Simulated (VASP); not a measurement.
# MoPbO4 (Wulfenite): cell size against the level of theory, part 4 of 4

Aim: relax MoPbO4 (Wulfenite) at several levels and hold each cell against experiment. The start is a cell from a database of measured crystal structures.

VASP 6.6.1, plane waves and PAW; the level of theory is named at each step.

Still holding for the runs below: This run has no spin polarisation, although Mo can carry a moment.

So far. Step 5 (Relaxation with r2SCAN + rVV10): It ends at 14.71 Å³/atom, -1.2 % from the start, with 0.03 GPa left. The conventional cell has a = 5.436 and c = 11.945 Å. Against plain r2SCAN, the dispersion term moves a by -0.4 % and c by -0.8 %. Step 6 (Relaxation with BLYP + D3(BJ)): It ends at 15.22 Å³/atom, +2.3 % from the start, with 0.05 GPa left. The conventional cell has a = 5.480 and c = 12.161 Å.

### Step 7. Relaxation with rev-vdW-DF2

This step: rev-vdW-DF2; plane waves and PAW (Mo_sv, Pb_d, O) (VASP 6.6.1).

rev-vdW-DF2 revises the exchange of vdW-DF2 for solids.

Input file INCAR:

```
SYSTEM = MoPbO4
PREC = Accurate
ENCUT = 560
EDIFF = 1E-06
NELM = 100
ISMEAR = -1
SIGMA = 0.05
LREAL = .FALSE.
ALGO = Normal
GGA = MK
AGGAC = 0
LUSE_VDW = .TRUE.
PARAM1 = 0.1234
PARAM2 = 0.711357
ZAB_VDW = -1.8867
LASPH = .TRUE.
NBANDS = 64
LORBIT = 11
LWAVE = .FALSE.
LCHARG = .FALSE.
KPAR = 8
IBRION = 2
NSW = 60
ISIF = 3
EDIFFG = -0.01
```

Input file POSCAR:

```
MoPbO4
1.0
   -5.4312000000      0.0000000000      0.0000000000
    0.0000000000      5.4312000000      0.0000000000
    2.7156000000     -2.7156000000     -6.0532500000
Mo Pb O
2 2 8
Direct
    0.2500000000      0.7500000000      0.5000000000
    0.5000000000      0.5000000000      0.0000000000
    0.7500000000      0.2500000000      0.5000000000
    0.0000000000      0.0000000000      0.0000000000
    0.0959000000      0.6945000000      0.6622000000
    0.4445000000      0.8163000000      0.1622000000
    0.5663000000      0.9677000000      0.6622000000
    0.7177000000      0.3459000000      0.1622000000
    0.6541000000      0.5555000000      0.8378000000
    0.3055000000      0.4337000000      0.3378000000
    0.1837000000      0.2823000000      0.8378000000
    0.0323000000      0.9041000000      0.3378000000
```

Input file KPOINTS:

```
Automatic mesh
0
Gamma
4 4 4
0 0 0
```

Potentials, in the order of the species: Mo_sv, Pb_d and O (PBE family, release 64).

Command:

```sh
$ mpirun -np 8 vasp_std
```

What it wrote:

```text
[banner, memory and clock lines left out]
running    8 mpi-ranks, on    1 nodes
[...]
[... a notice as in an earlier step ...]

 [... a notice as in an earlier step ...]

 [... a notice as in an earlier step ...]

 LDA part: xc-table for (Slater+PW92), standard interpolation
 POSCAR, INCAR and KPOINTS ok, starting setup
[...]
entering main loop
       N       E                     dE             d eps       ncg     rms          rms(c)
DAV:   1     0.155413537720E+04    0.15541E+04   -0.55855E+04  1800   0.189E+03
DAV:   2     0.149459010674E+03   -0.14047E+04   -0.13387E+04  1976   0.552E+02
DAV:   3    -0.771140196141E+02   -0.22657E+03   -0.21916E+03  2248   0.229E+02
DAV:   4    -0.904628421857E+02   -0.13349E+02   -0.13262E+02  2392   0.598E+01
[...]
DAV:  13    -0.693609527137E+02    0.34141E-05   -0.91663E-05  2320   0.549E-02    0.227E-02
DAV:  14    -0.693609520912E+02    0.62253E-06   -0.28259E-05  2520   0.355E-02    0.679E-03
DAV:  15    -0.693609516607E+02    0.43043E-06   -0.20850E-06  1504   0.103E-02
   1 F= -.69360952E+02 E0= -.69360952E+02  d E =-.693610E+02
[... from here on, the cycles between the ionic steps are left out ...]
   2 F= -.69177530E+02 E0= -.69177530E+02  d E =0.183422E+00
   3 F= -.69395100E+02 E0= -.69395100E+02  d E =-.341486E-01
   4 F= -.69395111E+02 E0= -.69395111E+02  d E =-.341589E-01
   5 F= -.69395575E+02 E0= -.69395575E+02  d E =-.464394E-03
   6 F= -.69396093E+02 E0= -.69396093E+02  d E =-.982068E-03
   7 F= -.69395809E+02 E0= -.69395809E+02  d E =-.698304E-03
   8 F= -.69396194E+02 E0= -.69396194E+02  d E =-.108356E-02
   9 F= -.69396652E+02 E0= -.69396652E+02  d E =-.458278E-03
  10 F= -.69397100E+02 E0= -.69397100E+02  d E =-.906015E-03
  11 F= -.69397555E+02 E0= -.69397555E+02  d E =-.136040E-02
  12 F= -.69397571E+02 E0= -.69397571E+02  d E =-.137675E-02
  13 F= -.69397717E+02 E0= -.69397717E+02  d E =-.146154E-03
 trial-energy change:   -0.000146  1 .order   -0.000128   -0.000257    0.000001
 step:   2.3156(harm=  2.3118)  dis= 0.00164  next Energy=   -69.397717 (dE=-0.146E-03)
 reached required accuracy - stopping structural energy minimisation
```

The job ended after 23 min (8 MPI ranks of AMD EPYC 7R43, shared host; peak memory 7 GiB; 3 h of CPU time).

From OUTCAR (step 7):

```text
  Total        0.0429992      0.0429992      0.0320959      0.0000000      0.0000000      0.0000000
  in kB        0.3820348      0.3820348      0.2851627      0.0000004      0.0000000      0.0000000
  external PRESSURE =       0.3497441 kB  Pullay stress =       0.0000000 kB

 POSITION                                       TOTAL-FORCE (eV/Angst)
 -----------------------------------------------------------------------------------
      0.00000      2.73052     -3.02334         0.000000      0.000000      0.000000
     -2.73052      2.73052      0.00000         0.000000      0.000000      0.000000
     -2.73052      0.00000     -3.02334         0.000000      0.000000      0.000000
     -0.00000      0.00000     -0.00000         0.000000      0.000000      0.000000
      1.27928      1.96569     -4.01075         0.003668     -0.002615     -0.002986
     -1.96569      4.00980     -0.98741         0.002615      0.003668     -0.002986
     -1.27928      3.49536     -4.01075        -0.003668      0.002615     -0.002986
     -3.49536      1.45124     -0.98741        -0.002615     -0.003668     -0.002986
     -1.27928      0.76483     -5.05926        -0.003668      0.002615      0.002986
     -0.76483      1.45124     -2.03593        -0.002615     -0.003668      0.002986
      1.27928     -0.76483     -5.05926         0.003668     -0.002615      0.002986
      0.76483      4.00980     -2.03593         0.002615      0.003668      0.002986
 -----------------------------------------------------------------------------------
    total drift:                               -0.000000      0.000000      0.000000

  FREE ENERGIE OF THE ION-ELECTRON SYSTEM (eV)
  ---------------------------------------------------
  free  energy   TOTEN  =       -69.3977170198 eV

  energy  without entropy=      -69.3977170198  energy(sigma->0) =      -69.39771702

[... 2 parts as in an earlier step ...]

[... 2 further parts left out ...]
[key lines of the parts left out:]
E-fermi :   4.6820
```

It ends at 15.03 Å³/atom, +1.0 % from the start, with 0.03 GPa left. The conventional cell has a = 5.461 and c = 12.093 Å.

### Step 8. The cells as a table

This step: relaxed cells at several levels; plane waves and PAW (VASP 6.6.1).

This step runs nothing: it gathers the runs above.

Lengths are those of the conventional cell; cost is the wall time of each run, as given at its step, times its ranks, without the set-up around it. Results by level, by row:

```csv
level,volume (Å³/atom),change from the start (%),a (Å),c (Å),cost (core minutes)
LDA,14.07,-5.4,5.381,11.67,70.1
PBEsol,14.7,-1.2,5.432,11.96,53.2
r2SCAN,14.95,0.5,5.46,12.04,180
r2SCAN + rVV10,14.71,-1.2,5.436,11.95,290
BLYP + D3(BJ),15.22,2.3,5.48,12.16,114
rev-vdW-DF2,15.03,1,5.461,12.09,183
```

### Step 9. Outcome

```yaml
volume_lda: 14.07 Å³/atom
volume_pbesol: 14.70 Å³/atom
volume_r2scan: 14.95 Å³/atom
volume_r2scan_rvv10: 14.71 Å³/atom
volume_blyp_d3_bj: 15.22 Å³/atom
volume_rev_vdw_df2: 15.03 Å³/atom
```

**Reading.** For MoPbO4 (Wulfenite) the levels give volumes between 14.07 Å³/atom (LDA) and 15.22 Å³/atom (BLYP + D3(BJ)), a spread of 8.1 %, while the cost of the finished runs spans a factor of 5.5. Within 1 % of experiment on every length: r2SCAN, BLYP + D3(BJ) and rev-vdW-DF2. The nearest, rev-vdW-DF2, took 1.6 times the core time of BLYP + D3(BJ) and lowers the largest miss from 0.84 to 0.48 %. Thermal and zero-point expansion, often some tenths of a per cent in length, bear on this order: with the measured lengths lowered by an assumed 0.4 % the nearest becomes r2SCAN. The costs hold the number of ionic steps as well as the price of the functional. Adding rVV10 to r2SCAN changes the volume by -1.7 % (a by -0.4 % and c by -0.8 %). Within 0.02 Å all end in space group I4_1/a; the runs can't lower the symmetry of the start. Magnetism was not tested. Spin-orbit coupling is left out. Each is a single relaxation on the plane waves of the start cell, so larger changes of volume carry a basis-set error that was not tested here.

Calculation against experiment:

| quantity | measured | LDA | PBEsol | r2SCAN | r2SCAN + rVV10 | BLYP + D3(BJ) | rev-vdW-DF2 |
| --- | --- | --- | --- | --- | --- | --- | --- |
| lattice constant a (Å) | 5.4347 | 5.381 (-1.0 %) | 5.432 (-0.1 %) | 5.460 (+0.5 %) | 5.436 (+0.0 %) | 5.480 (+0.8 %) | 5.461 (+0.5 %) |
| lattice constant c (Å) | 12.1085 | 11.666 (-3.7 %) | 11.955 (-1.3 %) | 12.039 (-0.6 %) | 11.945 (-1.3 %) | 12.161 (+0.4 %) | 12.093 (-0.1 %) |

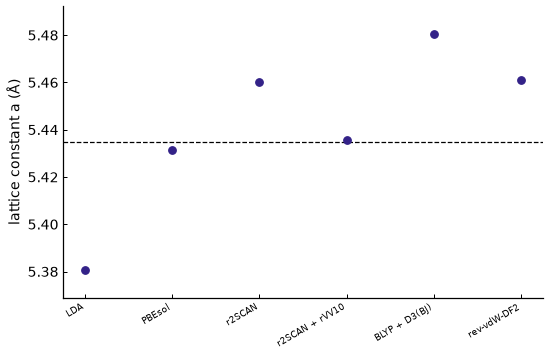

The lattice constant a by level; the dashed line is the measured value.

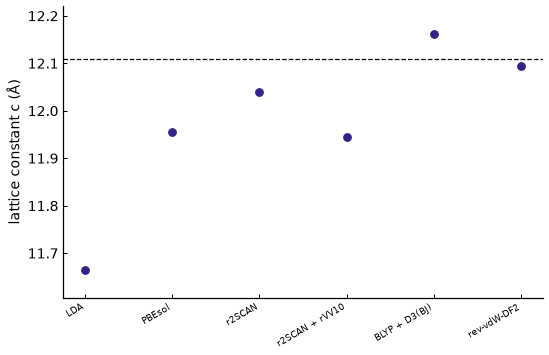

The lattice constant c by level; the dashed line is the measured value.

Measured values from pmc:11035673 (2024).

**Verdict.** For the lattice constant a, of the levels listed nearest comes r2SCAN + rVV10 (+0.0 %, good agreement) and farthest LDA (-1.0 %, fair agreement). For the lattice constant c, of the levels listed nearest comes rev-vdW-DF2 (-0.1 %, good agreement) and farthest LDA (-3.7 %, a clear miss). The grades are ours: good and fair within 0.7 and 1.5 % for the lattice constant a and 0.8 and 2 % for the lattice constant c. For lattice constants the calculation has a static lattice, without zero-point motion or thermal expansion (measured at up to 293 K).

[Lines on the potential files, build, host, timing and source positions are cut from VASP's logs without a mark.]

[Logs are printed without paths, hosts, clocks, repeated set-up lines and the standing remarks that a program may print on its own settings, such as how far it seeks lower states.]

[Hosts, paths, dates, database ids (printed as entryN), source tags and the programs' standing remarks are cut or masked in the printed files.]

[A measured line is paired with the nearest computed mode of its activity, which favours agreement.]

[In band tables of VASP the shares of atoms and orbitals are scaled to a sum of 1 inside the atoms' spheres.]
